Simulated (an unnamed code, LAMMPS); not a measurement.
# Structural relaxation of amorphous Al2O3 at 2.75 g/cm^3 (90 atoms)

How does amorphous Al2O3 at 2.75 g/cm^3 (90 atoms) relax, and what do bonds, charges and levels look like afterwards?

Method: Kohn-Sham DFT, PBE, PAW (set soft_2), plane waves, in the unnamed code.

**Experiments to compare with.** The mean number of oxygen atoms around aluminium in anodized alumina glass was determined from the peak areas of a solid-state aluminium NMR spectrum (“Structure of alumina glass”, 2022, PMC8752723): number of O about Al 4.73.

## 1. The structure

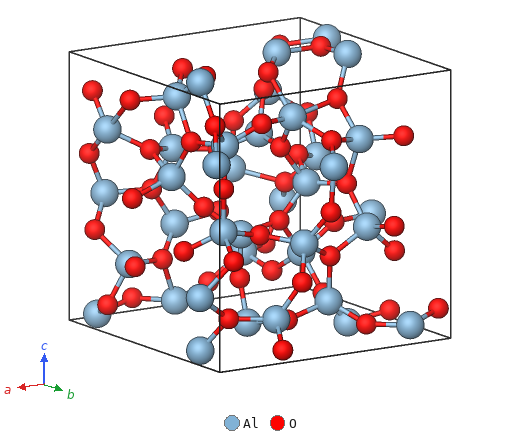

The starting structure, seen from a free direction (aluminium light blue, oxygen red). Some periodic images of atoms are drawn too.

The cell holds 90 atoms: 36 Al and 54 O. Cell: a = 10.355 Å, b = 10.355 Å, c = 10.355 Å, α = 90.0°, β = 90.0°, γ = 90.0°. 90 atoms (36 Al, 54 O) placed at random at 2.75 g/cm³, melted at 5000 K for 10 ps at fixed volume with the Morse and Coulomb pair potential with partial charges (Pedone, Malavasi, Menziani, Cormack and Segre, J. Phys. Chem. B 110, 11780 (2006)). Quenched from 5000 K to 300 K at 50 K/ps and fixed volume, held 5 ps, then minimised at fixed cell. The density is one point of a scan and needn't be that of the real material.

Limits known from the start: The quench rate of 50 K/ps is orders of magnitude faster than experiment, which tends to freeze in extra defects. The network of bonds at the start is that of the classical potential that made the cell. Only the Γ point is sampled in the main run, in a cell whose shortest periodic width is 10 Å.

## 2. The classical run that made the cell

A classical potential makes the cell.

This step: classical MD, Morse and Coulomb pair potential with partial charges (Pedone, Malavasi, Menziani, Cormack and Segre, J. Phys. Chem. B 110, 11780 (2006)) (LAMMPS 22 Jul 2025 - Update 4).

The input, in.lmp:

```
# melt-quench of Al36O54
units metal
atom_style charge
boundary p p p
region box block 0 10.3547 0 10.3547 0 10.3547
create_box 2 box
mass 1 26.9815   # Al
mass 2 15.9990   # O
create_atoms 1 random 36 35828 NULL overlap 1.5 maxtry 2000
create_atoms 2 random 54 35835 NULL overlap 1.5 maxtry 2000
pair_style hybrid/overlay pedone 5.5 coul/long 8.0
pair_coeff * * coul/long
pair_coeff 1 2 pedone 0.361581 1.900442 2.164818 0.9   # Al-O
pair_coeff 2 2 pedone 0.042395 1.379316 3.618701 22   # O-O
set type 1 charge 1.8
set type 2 charge -1.2
kspace_style pppm 1.0e-4
neigh_modify delay 0 every 1 check yes
thermo_style custom step time temp pe press density
thermo_modify norm yes
timestep 0.002
thermo 100
min_style cg
minimize 1e-4 1e-4 200 2000
reset_timestep 0
velocity all create 5000 35829 mom yes dist gaussian
fix lim all nve/limit 0.05
fix lan all langevin 5000 5000 0.2 35830 zero yes
thermo 500
run 1000 post no
unfix lim
unfix lan
thermo 833
fix md all nvt temp 5000 5000 0.2
run 5000 post no
unfix md
thermo 4700
fix md all nvt temp 5000 300 0.2
run 47000 post no
unfix md
thermo 1250
fix md all nvt temp 300 300 0.2
run 2500 post no
unfix md
thermo 100
min_style cg
minimize 0 1e-3 2000 20000
write_dump all custom glass.dump id type xs ys zs modify sort id
```

Run with:

```console
lmp -in in.lmp -log none -nocite
```

Numbers of over 12 decimals in the logs are rounded to 6 here.

Log:

```text
LAMMPS (22 Jul 2025 - Update 4)
Created orthogonal box = (0 0 0) to (10.3547 10.3547 10.3547)
Created 36 atoms
Created 54 atoms
PPPM initialization ...
  G vector (1/distance) = 0.3870877
  grid = 12 12 12
  estimated relative force accuracy = 4.2055499e-05
   Step          Time           Temp          PotEng         Press         Density
         0   0              0             -2.5633902      605529.34      2.7449778
        59   0.118          0             -13.353339     -89166.827      2.7449778
Minimization stats:
  Stopping criterion = energy tolerance
  Energy initial, next-to-last, final =
     -2.56339015941523  -13.3521067725264  -13.3533392673294
  Force two-norm initial, final = 278.90017 1.9072124
  Iterations, force evaluations = 59 68
   Step          Time           Temp          PotEng         Press         Density
         0   0              5000          -13.353339     -33827.842      2.7449778
       500   1              2201.2771     -13.126041     -43402.61       2.7449778
      1000   2              2048.7388     -13.087366     -75557.812      2.7449778
   Step          Time           Temp          PotEng         Press         Density
[... 2 lines left out ...]
      2499   4.998          4781.4339     -12.723216     -29379.702      2.7449778
      3332   6.664          5862.3763     -12.682611      38114.837      2.7449778
      4165   8.33           5551.314      -12.692296      50858.052      2.7449778
      4998   9.996          4630.3111     -12.668184      22329.115      2.7449778
      5831   11.662         4854.8429     -12.643173     -26307.904      2.7449778
[... 1 line left out ...]
   Step          Time           Temp          PotEng         Press         Density
[... 12 lines left out ...]
   Step          Time           Temp          PotEng         Press         Density
[... 2 lines left out ...]
     55000   110            276.66707     -13.47576      -104475.63      2.7449778
     55500   111            282.22817     -13.480311     -107315.02      2.7449778
   Step          Time           Temp          PotEng         Press         Density
     55500   111            282.22817     -13.480311     -107315.02      2.7449778
     55511   111.022        282.22817     -13.51515      -111116.49      2.7449778
Minimization stats:
  Stopping criterion = linesearch alpha is zero
  Energy initial, next-to-last, final =
     -13.4803106918814  -13.5151499369493  -13.5151499369493
  Force two-norm initial, final = 10.20388 0.40738028
  Iterations, force evaluations = 11 55
```

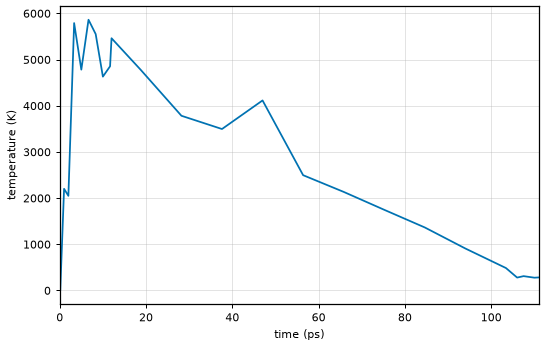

Temperature against time.

## 3. Single point at the start

The forces at the start show how far the geometry lies from a minimum of this functional.

The input, input.yaml:

```yaml
crystal:
  lattice:
    - [10.3547, 0.0, 0.0]
    - [0.0, 10.3547, 0.0]
    - [0.0, 0.0, 10.3547]
  atoms:
    - { symbol: Al, position: [0.9554, 0.79904, 0.23245] }
    - { symbol: Al, position: [0.36624, 0.18131, 0.21014] }
    - { symbol: Al, position: [0.60658, 0.09605, 0.32762] }
    - { symbol: Al, position: [0.65446, 0.15598, 0.62765] }
    - { symbol: Al, position: [0.5215, 0.82738, 0.38591] }
    - { symbol: Al, position: [0.24239, 0.15804, 0.78837] }
    - { symbol: Al, position: [0.23018, 0.74784, 0.7227] }
    - { symbol: Al, position: [0.34993, 0.38184, 0.989] }
    - { symbol: Al, position: [0.1271, 0.08154, 0.35224] }
    - { symbol: Al, position: [0.05942, 0.26975, 0.9832] }
    - { symbol: Al, position: [0.66497, 0.86054, 0.12815] }
    - { symbol: Al, position: [0.80199, 0.72024, 0.44362] }
    - { symbol: Al, position: [0.22744, 0.79384, 0.4046] }
    - { symbol: Al, position: [0.60011, 0.52645, 0.37135] }
    - { symbol: Al, position: [0.85654, 0.01393, 0.45786] }
    - { symbol: Al, position: [0.34029, 0.06914, 0.49573] }
    - { symbol: Al, position: [0.32326, 0.53853, 0.53204] }
    - { symbol: Al, position: [0.89512, 0.02463, 0.01465] }
    - { symbol: Al, position: [0.75784, 0.66261, 0.74892] }
    - { symbol: Al, position: [0.46701, 0.94051, 0.68666] }
    - { symbol: Al, position: [0.00564, 0.48492, 0.36465] }
    - { symbol: Al, position: [0.44938, 0.63923, 0.81206] }
    - { symbol: Al, position: [0.93736, 0.88172, 0.74195] }
    - { symbol: Al, position: [0.87187, 0.67319, 0.00103] }
    - { symbol: Al, position: [0.93604, 0.15446, 0.7326] }
    - { symbol: Al, position: [0.17358, 0.58144, 0.99988] }
    - { symbol: Al, position: [0.17066, 0.99376, 0.06966] }
    - { symbol: Al, position: [0.59966, 0.56838, 0.05052] }
    - { symbol: Al, position: [0.37049, 0.75776, 0.13821] }
    - { symbol: Al, position: [0.41652, 0.36408, 0.6938] }
    - { symbol: Al, position: [0.79127, 0.39404, 0.88427] }
    - { symbol: Al, position: [0.64738, 0.16167, 0.05964] }
    - { symbol: Al, position: [0.88562, 0.22275, 0.23773] }
    - { symbol: Al, position: [0.81896, 0.4007, 0.58866] }
    - { symbol: Al, position: [0.31365, 0.48852, 0.26139] }
    - { symbol: Al, position: [0.12879, 0.30687, 0.56014] }
    - { symbol: O, position: [0.10412, 0.78763, 0.29823] }
    - { symbol: O, position: [0.92046, 0.03109, 0.8512] }
    - { symbol: O, position: [0.48912, 0.14171, 0.10519] }
    - { symbol: O, position: [0.17657, 0.49728, 0.35884] }
    - { symbol: O, position: [0.43424, 0.53533, 0.67739] }
    - { symbol: O, position: [0.46724, 0.92164, 0.51416] }
    - { symbol: O, position: [0.691, 0.27827, 0.95274] }
    - { symbol: O, position: [0.90928, 0.62114, 0.36562] }
    - { symbol: O, position: [0.37725, 0.77754, 0.31106] }
    - { symbol: O, position: [0.60466, 0.02414, 0.71524] }
    - { symbol: O, position: [0.28366, 0.87522, 0.06451] }
    - { symbol: O, position: [0.00922, 0.93298, 0.09959] }
    - { symbol: O, position: [0.63217, 0.70137, 0.40674] }
    - { symbol: O, position: [0.26559, 0.39257, 0.60135] }
    - { symbol: O, position: [0.80519, 0.23793, 0.65749] }
    - { symbol: O, position: [0.33429, 0.07047, 0.67225] }
    - { symbol: O, position: [0.09536, 0.83457, 0.7345] }
    - { symbol: O, position: [0.19513, 0.19885, 0.45057] }
    - { symbol: O, position: [0.95983, 0.10712, 0.35287] }
    - { symbol: O, position: [0.17264, 0.40207, 0.99328] }
    - { symbol: O, position: [0.21904, 0.96132, 0.43771] }
    - { symbol: O, position: [0.59826, 0.93145, 0.27124] }
    - { symbol: O, position: [0.81171, 0.73739, 0.60817] }
    - { symbol: O, position: [0.38939, 0.80623, 0.74862] }
    - { symbol: O, position: [0.25027, 0.63054, 0.85322] }
    - { symbol: O, position: [0.4244, 0.5122, 0.3984] }
    - { symbol: O, position: [0.94945, 0.17648, 0.08481] }
    - { symbol: O, position: [0.34713, 0.34599, 0.16911] }
    - { symbol: O, position: [0.02566, 0.63512, 0.03743] }
    - { symbol: O, position: [0.24978, 0.69226, 0.54825] }
    - { symbol: O, position: [0.79271, 0.49117, 0.73357] }
    - { symbol: O, position: [0.0992, 0.20178, 0.69782] }
    - { symbol: O, position: [0.44055, 0.13403, 0.36127] }
    - { symbol: O, position: [0.91681, 0.0041, 0.61131] }
    - { symbol: O, position: [0.98529, 0.39567, 0.52851] }
    - { symbol: O, position: [0.85505, 0.8702, 0.36962] }
    - { symbol: O, position: [0.54063, 0.74448, 0.0875] }
    - { symbol: O, position: [0.60918, 0.67909, 0.81433] }
    - { symbol: O, position: [0.16964, 0.12502, 0.94363] }
    - { symbol: O, position: [0.95374, 0.36564, 0.26429] }
    - { symbol: O, position: [0.81021, 0.76748, 0.13022] }
    - { symbol: O, position: [0.9414, 0.31317, 0.87344] }
    - { symbol: O, position: [0.7619, 0.54093, 0.98417] }
    - { symbol: O, position: [0.34812, 0.29316, 0.83678] }
    - { symbol: O, position: [0.70091, 0.08866, 0.46802] }
    - { symbol: O, position: [0.72931, 0.00321, 0.04912] }
    - { symbol: O, position: [0.71097, 0.45058, 0.47207] }
    - { symbol: O, position: [0.86291, 0.75813, 0.85331] }
    - { symbol: O, position: [0.46728, 0.50465, 0.95452] }
    - { symbol: O, position: [0.21423, 0.09684, 0.20545] }
    - { symbol: O, position: [0.53185, 0.26933, 0.62993] }
    - { symbol: O, position: [0.71729, 0.18492, 0.227] }
    - { symbol: O, position: [0.59717, 0.51487, 0.20554] }
    - { symbol: O, position: [0.29379, 0.60248, 0.12938] }
kpoints:
  mp_grid: { grid: [1, 1, 1] }
hamiltonian:
  xc: pbe
scf:
  occupations: { method: fermi_dirac, width: 0.025 }
output:
  forces: true
```

Run with:

```console
dft run input.yaml --threads 4 --pin off --max-ram 8192MiB --backend cpu --events-out ev --progress --plain --runs-dir out
```

Log:

```text
Engine: dft, x86_64-unknown-linux-gnu
Pseudopotentials: kind: paw
Pseudopotential: Al, paw, valence charge 3, recommended cutoff 420 eV (normal), Al.paw
Pseudopotential: O, paw, valence charge 6, recommended cutoff 420 eV (normal), O.paw
[... 5 lines on functional and potentials left out ...]
Crystal: 90 atoms, lattice volume = 1110.229 Å³
Basis set: ecut = 420 eV, 21823 PW (Γ), exchange–correlation on 144×144×144 points (8 copies of the dense FFT grid, shifted against one another)
Bands: 306, of which v1, the nominal top of the filled ones, is band 216 counted from 1 (215 counted from 0)
Symmetry: 1 space group operations
Space group: P1 (ITA 1), of the structure as read, at distance tolerance 1.0e-4 Å
k-points: 1
[... 5 lines on functional and potentials left out ...]
Initial density: superposition of atomic densities (neutral atoms: chi_scale 0, normalization atom), corrected by the library's trained network
Initial wavefunctions: pseudopotential atomic-orbital guess
Functional: x = pbe(κ = 0.804, μ = 0.219515), c = pbe(β = 0.066725)
SCF iter   1: F=—  HF=-50112.947096 eV  |F-HF|=—  |Δ(HF+E_count)|=         —  Δρ=2.17e-3  dr2=7.21e-2  ethr=1.77e-3  ⟨swp⟩=6.0  Hψ=1373  notcnv=0  defer=38
preconditioner: auto → Resta (q_TF=auto, 2.331 Å⁻¹)  ε∞=3.3  [insulator: Δε(μ)=3.219 eV  Ē_g=15.192 eV  σ=0.025 eV  W_gap=1.00  n_scr=250 (ndim 8)  ℏωp=23.2 eV  f_vac=0.068  D(μ)=0.00/eV (n_scr^D=0)  ε∞_Penn≈3.3]
SCF iter   2: F=—  HF=-50112.943515 eV  |F-HF|=—  |Δ(HF+E_count)|=   3.58e-3  Δρ=1.21e-3  dr2=1.65e-2  ethr=1.67e-5  ⟨swp⟩=2.0  Hψ=527  notcnv=0  defer=83
SCF iter   3: F=—  HF=-50112.945680 eV  |F-HF|=—  |Δ(HF+E_count)|=   2.16e-3  Δρ=4.99e-4  dr2=4.96e-3  ethr=3.82e-6  ⟨swp⟩=2.0  Hψ=392  notcnv=0  defer=27
automatic band count: iteration 3 solves 250 bands in place of 306: the levels show a gap, and the empty bands left out lie too high to hold charge; the band table lists the bands solved (type scf.n_extra_bands for more)
SCF iter   4: F=—  HF=-50112.946187 eV  |F-HF|=—  |Δ(HF+E_count)|=   5.08e-4  Δρ=1.43e-4  dr2=2.31e-4  ethr=1.15e-6  ⟨swp⟩=2.0  Hψ=388  notcnv=0  defer=27
SCF iter   5: F=—  HF=-50112.946255 eV  |F-HF|=—  |Δ(HF+E_count)|=   6.78e-5  Δρ=1.07e-4  dr2=9.85e-5  ethr=5.34e-8  ⟨swp⟩=2.0  Hψ=432  notcnv=0  defer=27
SCF iter   6: F=—  HF=-50112.947147 eV  |F-HF|=—  |Δ(HF+E_count)|=   8.92e-4  Δρ=2.35e-5  dr2=6.10e-6  ethr=2.28e-8  ⟨swp⟩=2.0  Hψ=437  notcnv=0  defer=27
SCF iter   7: F=—  HF=-50112.947151 eV  |F-HF|=—  |Δ(HF+E_count)|=   3.93e-6  Δρ=8.72e-6  dr2=7.99e-7  ethr=1.41e-9  ⟨swp⟩=2.0  Hψ=400  notcnv=0  defer=27
SCF iter   8: F=—  HF=-50112.947151 eV  |F-HF|=—  |Δ(HF+E_count)|=   5.71e-7  Δρ=5.71e-6  dr2=2.92e-7  ethr=1.85e-10  ⟨swp⟩=2.0  Hψ=438  notcnv=0  defer=27
SCF iter   9: F=-50112.947151 eV  HF=-50112.947151 eV  |F-HF|=1.62e-8  |Δ(HF+E_count)|=   2.24e-8  Δρ=1.19e-6  dr2=1.55e-8  ethr=2.31e-11  ⟨swp⟩=2.0  Hψ=884  notcnv=0
SCF 1 converged in 9 iterations: F = -50112.947151 eV  dr2 = 1.55e-8
  greatest PAW one-centre occupation: 0.862 electrons in one spin orbital (limit 2), on the O atom at site 36 (counted from 0), in its partial waves of l = 0
SCF converged after 9 iterations
Free energy (F): -50112.947151 eV
Harris-Foulkes:  -50112.947151 eV  (|F-HF|=1.62e-8)
Internal energy: -50112.947151 eV  (E = F + TS)
E sigma→0 (E₀):  -50112.947151 eV
Fermi energy:    5.715175 eV
--- Per-component energies (eV) ---
  E_band       = -1196.314168
  E_kinetic    = 10502.019625
  E_local      = -25316.494749  (includes V_loc(G=0)·N_el)
  E_nonlocal   = 2941.545608
  E_hartree    = 9484.130816
  E_xc         = -5463.248022
  E_vxc        = -6188.369707  (∫ρ·V_xc dr)
  E_paw        = -25400.385082  (= ΣΔE_a)
  E_vpaw       = -2103.405334  (= ΣTr[D̂ρ^β])
  E_aug_tail   = 0.136119  (compensation charges beyond the density's cutoff)
  E_ewald      = -16860.651465
  E_smearing   = -0.000000  (= −TS)
  E_closure    = 0.000000  (closes the sum)
  Σ components = -50112.947151   (vs F -50112.947151, Δ=0.00e0)
--- Forces (eV/Å), atoms counted from 1 ---
  atom   1  Al    -0.19733444     0.21597722     0.30959091
  atom   2  Al     0.32054958    -0.27245556     0.17237968
  atom   3  Al    -0.01499579     0.11738797    -0.48317996
  atom   4  Al    -0.63246970    -0.14992135     0.06603914
  atom   5  Al     0.03691467     0.01084282     0.08430977
  atom   6  Al     0.10048188     0.04576566     0.01681939
  atom   7  Al    -0.22989399    -0.36934312     0.02719615
  atom   8  Al     0.10617554    -0.34561870     0.23997008
  atom   9  Al     0.09805502    -0.39585034     0.19612327
  atom  10  Al     0.01401742    -0.08217839     0.36795869
  atom  11  Al    -0.20676612     0.11963605    -0.00794318
  atom  12  Al    -0.09399703    -0.01462742     0.39549616
  atom  13  Al     0.08528989    -0.07031186     0.00964848
  atom  14  Al     0.17580830     0.18975790    -0.00718888
[...]
atom  89  O     -0.13196938    -0.50334368     0.25885499
  atom  90  O     -0.13721773    -0.21049853    -0.16929349
  max |Σ_I F_I| component: 1.88e-4 eV/Å
```

Run time: 7.7 s. Hardware: 4 threads of AMD EPYC 7B13 (Zen 3), shared host; peak memory 1.3 GiB; 25 s of CPU time.

The run gave:

| Quantity | Value |
| --- | --- |
| free energy | -50112.9472 eV |
| free energy per atom | -556.8105 eV/atom |
| SCF cycles | 9 |
| r.m.s. force component | 0.347 eV/Å |
| longest force | 1.645 eV/Å |
| Fermi energy | 5.715 eV |

The r.m.s. force component of 0.35 eV/Å sets the starting point.

Neighbours are counted within 2.27 Å (O-Al).

Length of the force by element and coordination:

| element | coordination | atoms | mean length of the force (eV/Å) | spread | least | most |
| --- | --- | --- | --- | --- | --- | --- |
| Al | all | 36 | 0.394 | 0.174 | 0.0927 | 0.718 |
| Al | 4 | 33 | 0.400 | 0.164 | 0.0927 | 0.718 |
| Al | 5 | 3 | 0.337 | 0.251 | 0.146 | 0.692 |
| O | all | 54 | 0.629 | 0.286 | 0.184 | 1.64 |
| O | 2 | 15 | 0.699 | 0.246 | 0.184 | 1.09 |
| O | 3 | 39 | 0.603 | 0.296 | 0.207 | 1.64 |

(Part 1 of 4 ends here.)

[Logs are printed without paths, hosts, clocks, repeated set-up lines and the standing remarks that a program may print on its own settings, such as how far it seeks lower states.]

[Hosts, paths, dates, database ids (printed as entryN), source tags and the programs' standing remarks are cut or masked in the printed files.]
